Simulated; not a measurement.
**The cluster Ti2S2: removing and adding an electron**

Aim: the energy of removing and adding an electron for the cluster Ti2S2, by energy differences, and how well orbital energies stand in for it.

The runs use an electronic-structure code, Gaussian basis; as each input shows.

Levels to be run: charge +1 doublet, at the geometry of the singlet (PBE0-D4/def2-TZVP, PBE-D4/def2-TZVP, r2SCAN-D4/def2-TZVP, LC-ωPBE(0.10)/def2-SVP, LC-ωPBE(0.15)/def2-SVP, LC-ωPBE(0.20)/def2-SVP, LC-ωPBE(0.30)/def2-SVP); charge -1 doublet, at the geometry of the singlet (PBE0-D4/def2-TZVPD, PBE-D4/def2-TZVPD, r2SCAN-D4/def2-TZVPD, LC-ωPBE(0.10)/def2-SVP, LC-ωPBE(0.15)/def2-SVP, LC-ωPBE(0.20)/def2-SVP, LC-ωPBE(0.30)/def2-SVP); the starting singlet's energies come from earlier runs.

3 further runs of the same task are left out: 3 set aside as unsound or not needed. Runs told in other sessions of the task aren't counted.

### 1 The geometry

The geometry is that of the singlet, from an earlier relaxation (PBE-D4/def2-SVP). At that level it is the lowest of the isomers that a small search found.

4 atoms, charge 0, spin multiplicity 1.

Atoms are counted from 1 here; the program's logs count them from 0.

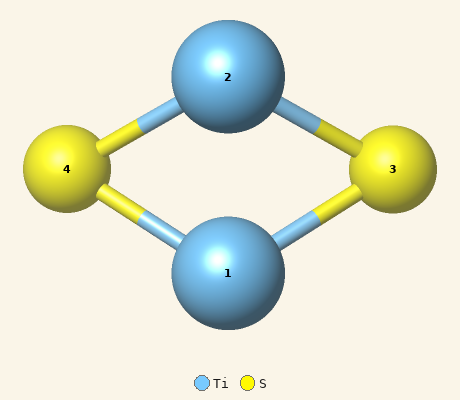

The structure; titanium blue, sulfur yellow; atoms are numbered from 1 in the order of the file.

As a file:

```xyz
4
S2Ti2
Ti   -1.17109   -0.05615    0.05218
Ti    0.85885    0.57107   -0.55999
S     0.15287    1.02384    1.55515
S     0.15937   -1.53876   -1.04734
```

No spin-orbit coupling is included.

### 2 Charge +1 doublet at the fixed geometry, PBE0-D4/def2-TZVP

File in.yaml:

```yaml
crystal:
  periodic: [false, false, false]
  atoms:
    - {symbol: Ti, position_ang: [-1.171091, -0.056145, 0.052176]}
    - {symbol: Ti, position_ang: [0.858852, 0.571068, -0.559986]}
    - {symbol: S, position_ang: [0.152871, 1.023840, 1.555150]}
    - {symbol: S, position_ang: [0.159368, -1.538763, -1.047340]}
basis:
  gaussian: {orbitals: def2-TZVP}
total_charge: 1
magnetization: {spin_polarized: true, initial_magnetization: 1}
hamiltonian: {xc: pbe0, dispersion: d4}
scf: {omitted_lower_state_checks: [starts]}
output: {orbitals: {seedname: orbitals}}
```

On the command line:

```bash
$ dft run in.yaml --threads 4 --pin off --events-out ev --progress --plain --max-ram 4787MiB
```

Standard output:

```text
Functional definition: PBE0
  name "PBE0"
  cite "Adamo & Barone, J. Chem. Phys. 110, 6158 (1999) doi:10.1063/1.478522"
  cite "Perdew, Burke & Ernzerhof, Phys. Rev. Lett. 77, 3865 (1996) doi:10.1103/PhysRevLett.77.3865"
  parent pbe
  parameter a = 0.25
  parameter kappa = 0.804
  parameter beta = 0.06672455060314922
  exchange = (1 - a)*pbe_x(kappa = kappa, mu = beta*pi^2/3) + a*exact_x
  correlation = pbe_c(beta = beta)
these checks for a lower state are left out or cut short: starts
1474 factors; their error is unknown
mean field evaluation 1: about -67868.0669 eV, gradient 4.8e1 eV
mean field evaluation 2: about -67830.8504 eV, gradient 9.6e1 eV
mean field evaluation 4: about -67877.9423 eV, gradient 8.3e0 eV
mean field evaluation 8: about -67878.3055 eV, gradient 7.1e-1 eV
mean field evaluation 16: about -67878.6066 eV, gradient 2.5e-2 eV
mean field evaluation 32: about -67878.6220 eV, gradient 3.6e-1 eV
mean field -67878.63421776 eV, -2494.4937977119 hartree, gradient 8.4e-6 eV, S^2 1.023207; 1 other end points of the search recorded, 0 dependent functions left out
reference -67878.63425205 eV, -2494.4937989721 hartree; 38, 37 occupied and 126, 127 virtual orbitals, 1474 factors
Total energy: -67878.78920080 eV, -2494.4994932335 hartree
Checks for a lower state left out: starts
```

Run time: 34 s. Hardware: 4 threads of Arm Neoverse V1, shared host; peak memory 0.96 GiB.

From the report: HOMO -11.26 eV, LUMO -8.01 eV (over both spins); ⟨S²⟩ 1.023 (pure: 0.75); the next solution that the search met lies 0.028 eV higher. Doubts: spin contamination.

### 3 Charge +1 doublet at the fixed geometry, PBE-D4/def2-TZVP

start.molden holds the orbitals of an earlier run on this state, given as this run's starting guess.

in.yaml: that of step 2 with these lines changed.

```diff
@@ -8,6 +8,6 @@
 basis:
-  gaussian: {orbitals: def2-TZVP}
+  gaussian: {orbitals: def2-TZVP, initial_orbitals: start.molden}
 total_charge: 1
 magnetization: {spin_polarized: true, initial_magnetization: 1}
-hamiltonian: {xc: pbe0, dispersion: d4}
+hamiltonian: {xc: pbe, dispersion: d4}
 scf: {omitted_lower_state_checks: [starts]}
```

Same command.

Standard output:

```text
Functional definition: PBE
  name "PBE"
  cite "Perdew, Burke & Ernzerhof, Phys. Rev. Lett. 77, 3865 (1996) doi:10.1103/PhysRevLett.77.3865"
  parent pbe
  parameter kappa = 0.804
  parameter beta = 0.06672455060314922
  exchange = pbe_x(kappa = kappa, mu = beta*pi^2/3)
  correlation = pbe_c(beta = beta)
these checks for a lower state are left out or cut short: starts
1348 factors; their error is unknown
mean field evaluation 1: about -67876.6685 eV, gradient 9.7e0 eV
mean field evaluation 2: about -67877.0265 eV, gradient 7.3e-1 eV
mean field evaluation 4: about -67877.1059 eV, gradient 3.8e-2 eV
mean field evaluation 8: about -67877.0960 eV, gradient 2.6e-5 eV
mean field evaluation 16: about -67877.0960 eV, gradient 2.5e-6 eV
mean field -67877.09603069 eV, -2494.4372703798 hartree, gradient 1.7e-6 eV, S^2 0.759254; 0 other end points of the search recorded, 0 dependent functions left out
reference -67877.09607561 eV, -2494.4372720303 hartree; 38, 37 occupied and 126, 127 virtual orbitals, 1348 factors
Total energy: -67877.27825064 eV, -2494.4439668392 hartree
Checks for a lower state left out: starts
```

Wall time 6 s (4 threads of Arm Neoverse V1, shared host).

Report: HOMO -9.68 eV, LUMO -9.09 eV (over both spins); ⟨S²⟩ 0.759 (pure: 0.75).

### 4 Charge +1 doublet at the fixed geometry, r2SCAN-D4/def2-TZVP

in.yaml: that of step 3 with these lines changed.

```diff
@@ -11,3 +11,3 @@
 magnetization: {spin_polarized: true, initial_magnetization: 1}
-hamiltonian: {xc: pbe, dispersion: d4}
+hamiltonian: {xc: r2scan, dispersion: d4}
 scf: {omitted_lower_state_checks: [starts]}
```

The command is unchanged.

Standard output, shortened:

```text
Functional definition: r2SCAN
  name "r2SCAN"
  cite "Furness, Kaplan, Ning, Perdew & Sun, J. Phys. Chem. Lett. 11, 8208 (2020) doi:10.1021/acs.jpclett.0c02405"
  cite "Furness, Kaplan, Ning, Perdew & Sun, J. Phys. Chem. Lett. 11, 9248 (2020) doi:10.1021/acs.jpclett.0c03077"
  parent r2scan
[...]
1348 factors; their error is unknown
[...]
mean field -67894.78765660 eV, -2495.0874256402 hartree, gradient 3.4e-6 eV, S^2 0.781670; 0 other end points of the search recorded, 0 dependent functions left out
reference -67894.78767417 eV, -2495.0874262859 hartree; 38, 37 occupied and 126, 127 virtual orbitals, 1348 factors
Total energy: -67894.82149587 eV, -2495.0886692102 hartree
Checks for a lower state left out: starts
```

Run time: 34 s. Hardware: 4 threads of Arm Neoverse V1, shared host; peak memory 0.58 GiB.

HOMO -9.93 eV, LUMO -8.76 eV (over both spins); ⟨S²⟩ 0.782 (pure: 0.75).

### 5 Charge +1 doublet at the fixed geometry, LC-ωPBE(0.10)/def2-SVP

in.yaml: that of step 4 with these lines changed.

```diff
@@ -8,6 +8,6 @@
 basis:
-  gaussian: {orbitals: def2-TZVP, initial_orbitals: start.molden}
+  gaussian: {orbitals: def2-SVP, initial_orbitals: start.molden}
 total_charge: 1
 magnetization: {spin_polarized: true, initial_magnetization: 1}
-hamiltonian: {xc: r2scan, dispersion: d4}
+hamiltonian: {xc: {name: LC-wPBE, parameters: {omega: 0.1/bohr}}}
 scf: {omitted_lower_state_checks: [starts]}
```

Same command.

Standard output, shortened:

```text
Functional definition: LC-wPBE
  name "LC-wPBE"
  cite "Vydrov & Scuseria, J. Chem. Phys. 125, 234109 (2006) doi:10.1063/1.2409292"
  cite "Heyd & Scuseria, J. Chem. Phys. 120, 7274 (2004) doi:10.1063/1.1668634"
  cite "Ernzerhof & Perdew, J. Chem. Phys. 109, 3313 (1998) doi:10.1063/1.476928"
  cite "Perdew, Burke & Ernzerhof, Phys. Rev. Lett. 77, 3865 (1996) doi:10.1103/PhysRevLett.77.3865"
  parent pbe
[...]
  with omega = 0.1/bohr from the input
[...]
1170 factors; their error is unknown
77 factors; integrals over basis functions are off by at most 5.8e-7 eV
[...]
mean field -67866.70099888 eV, -2494.0552600066 hartree, gradient 4.6e-6 eV, S^2 0.759494; 0 other end points of the search recorded, 0 dependent functions left out
reference -67866.70099914 eV, -2494.0552600163 hartree; 38, 37 occupied and 60, 61 virtual orbitals, 1170 factors
Total energy: -67866.70099914 eV, -2494.0552600163 hartree
Checks for a lower state left out: starts
```

Run time: 13 s. Hardware: 4 threads of Arm Neoverse V1, shared host.

From the report: HOMO -11.14 eV, LUMO -7.64 eV (over both spins); ⟨S²⟩ 0.759 (pure: 0.75).

### 6 Charge +1 doublet at the fixed geometry, LC-ωPBE(0.15)/def2-SVP

in.yaml: that of step 5 with these lines changed.

```diff
@@ -11,3 +11,3 @@
 magnetization: {spin_polarized: true, initial_magnetization: 1}
-hamiltonian: {xc: {name: LC-wPBE, parameters: {omega: 0.1/bohr}}}
+hamiltonian: {xc: {name: LC-wPBE, parameters: {omega: 0.15/bohr}}}
 scf: {omitted_lower_state_checks: [starts]}
```

Same command.

Standard output, shortened:

```text
Functional definition: LC-wPBE
  name "LC-wPBE"
  cite "Vydrov & Scuseria, J. Chem. Phys. 125, 234109 (2006) doi:10.1063/1.2409292"
  cite "Heyd & Scuseria, J. Chem. Phys. 120, 7274 (2004) doi:10.1063/1.1668634"
  cite "Ernzerhof & Perdew, J. Chem. Phys. 109, 3313 (1998) doi:10.1063/1.476928"
  cite "Perdew, Burke & Ernzerhof, Phys. Rev. Lett. 77, 3865 (1996) doi:10.1103/PhysRevLett.77.3865"
  parent pbe
[...]
  with omega = 0.15/bohr from the input
[...]
1170 factors; their error is unknown
113 factors; integrals over basis functions are off by at most 3.3e-6 eV
[...]
mean field -67866.71880966 eV, -2494.0559145407 hartree, gradient 3.4e-6 eV, S^2 0.759761; 0 other end points of the search recorded, 0 dependent functions left out
reference -67866.71880977 eV, -2494.0559145449 hartree; 38, 37 occupied and 60, 61 virtual orbitals, 1170 factors
Total energy: -67866.71880977 eV, -2494.0559145449 hartree
Checks for a lower state left out: starts
```

Wall time 9.5 s (4 threads of Arm Neoverse V1, shared host).

From the report: HOMO -11.77 eV, LUMO -7.07 eV (over both spins); ⟨S²⟩ 0.760 (pure: 0.75).

### 7 Charge +1 doublet at the fixed geometry, LC-ωPBE(0.20)/def2-SVP

in.yaml: that of step 6 with these lines changed.

```diff
@@ -11,3 +11,3 @@
 magnetization: {spin_polarized: true, initial_magnetization: 1}
-hamiltonian: {xc: {name: LC-wPBE, parameters: {omega: 0.15/bohr}}}
+hamiltonian: {xc: {name: LC-wPBE, parameters: {omega: 0.2/bohr}}}
 scf: {omitted_lower_state_checks: [starts]}
```

Launched as before.

Standard output, shortened:

```text
Functional definition: LC-wPBE
  name "LC-wPBE"
  cite "Vydrov & Scuseria, J. Chem. Phys. 125, 234109 (2006) doi:10.1063/1.2409292"
  cite "Heyd & Scuseria, J. Chem. Phys. 120, 7274 (2004) doi:10.1063/1.1668634"
  cite "Ernzerhof & Perdew, J. Chem. Phys. 109, 3313 (1998) doi:10.1063/1.476928"
  cite "Perdew, Burke & Ernzerhof, Phys. Rev. Lett. 77, 3865 (1996) doi:10.1103/PhysRevLett.77.3865"
  parent pbe
[...]
  with omega = 0.2/bohr from the input
[...]
1170 factors; their error is unknown
138 factors; integrals over basis functions are off by at most 2.2e-5 eV
[...]
mean field -67866.61005166 eV, -2494.0519177579 hartree, gradient 9.5e-6 eV, S^2 0.760464; 0 other end points of the search recorded, 0 dependent functions left out
reference -67866.61005173 eV, -2494.0519177605 hartree; 38, 37 occupied and 60, 61 virtual orbitals, 1170 factors
Total energy: -67866.61005173 eV, -2494.0519177605 hartree
Checks for a lower state left out: starts
```

It took 11 s on 4 threads of Arm Neoverse V1, shared host.

From the report: HOMO -12.32 eV, LUMO -6.61 eV (over both spins); ⟨S²⟩ 0.760 (pure: 0.75).

### 8 Charge +1 doublet at the fixed geometry, LC-ωPBE(0.30)/def2-SVP

in.yaml: that of step 7 with these lines changed.

```diff
@@ -11,3 +11,3 @@
 magnetization: {spin_polarized: true, initial_magnetization: 1}
-hamiltonian: {xc: {name: LC-wPBE, parameters: {omega: 0.2/bohr}}}
+hamiltonian: {xc: {name: LC-wPBE, parameters: {omega: 0.3/bohr}}}
 scf: {omitted_lower_state_checks: [starts]}
```

Same command.

Standard output, shortened:

```text
Functional definition: LC-wPBE
  name "LC-wPBE"
  cite "Vydrov & Scuseria, J. Chem. Phys. 125, 234109 (2006) doi:10.1063/1.2409292"
  cite "Heyd & Scuseria, J. Chem. Phys. 120, 7274 (2004) doi:10.1063/1.1668634"
  cite "Ernzerhof & Perdew, J. Chem. Phys. 109, 3313 (1998) doi:10.1063/1.476928"
  cite "Perdew, Burke & Ernzerhof, Phys. Rev. Lett. 77, 3865 (1996) doi:10.1103/PhysRevLett.77.3865"
  parent pbe
[...]
  with omega = 0.3/bohr from the input
[...]
1170 factors; their error is unknown
224 factors; integrals over basis functions are off by at most 1.6e-4 eV
[...]
mean field -67866.25569145 eV, -2494.0388952603 hartree, gradient 1.0e-5 eV, S^2 1.030370; 0 other end points of the search recorded, 0 dependent functions left out
reference -67866.25569159 eV, -2494.0388952656 hartree; 38, 37 occupied and 60, 61 virtual orbitals, 1170 factors
Total energy: -67866.25569159 eV, -2494.0388952656 hartree
Checks for a lower state left out: starts
```

Wall time 11 s (4 threads of Arm Neoverse V1, shared host).

From the report: HOMO -13.40 eV, LUMO -6.04 eV (over both spins); ⟨S²⟩ 1.030 (pure: 0.75). Doubts: spin contamination.

(Part 1 of 2 ends here.)
